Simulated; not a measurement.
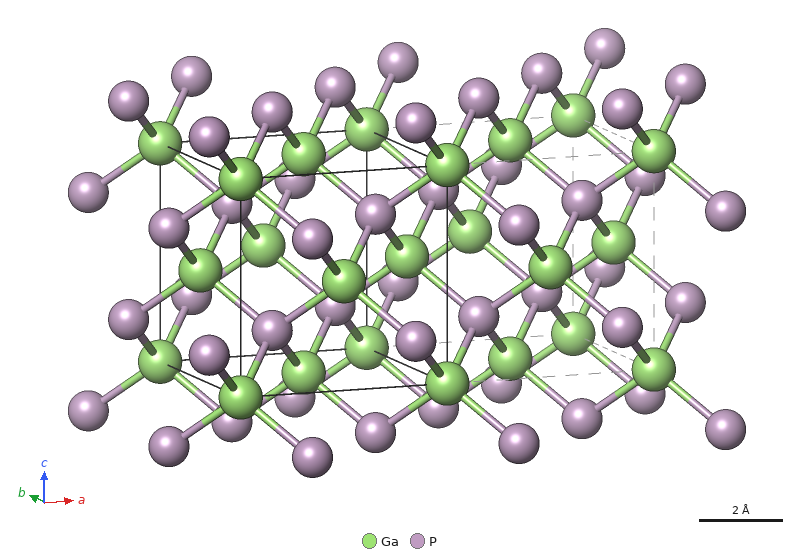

We look at a ball-and-stick model of the crystal slightly off an axis. A 2×1×1 array of cells is drawn; the conventional unit cell has the solid edges. Some atoms of the next cells are drawn as well.

- It has the composition GaP.
- The lattice is face-centred cubic and the space group F-43m (No. 216).
- This arrangement goes by the name zinc blende (sphalerite type).
- It has 8 atoms to the cell (4 Ga, 4 P).
- Ga is coordinated by four P in a tetrahedral arrangement at about 2.3 Å. Around each P lie four Ga in a tetrahedral arrangement at about 2.3 Å.
- The bonds build a three-dimensional framework.

Starting structure: a structure as deposited in the Crystallography Open Database. The cell was then strained or its atoms displaced on purpose. It was the input of a calculation with the program.

Cost: the PBEsol single point behind this (2 atoms in its input) took 4.6 s of wall time on one thread (processor not recorded). The program was a development build.
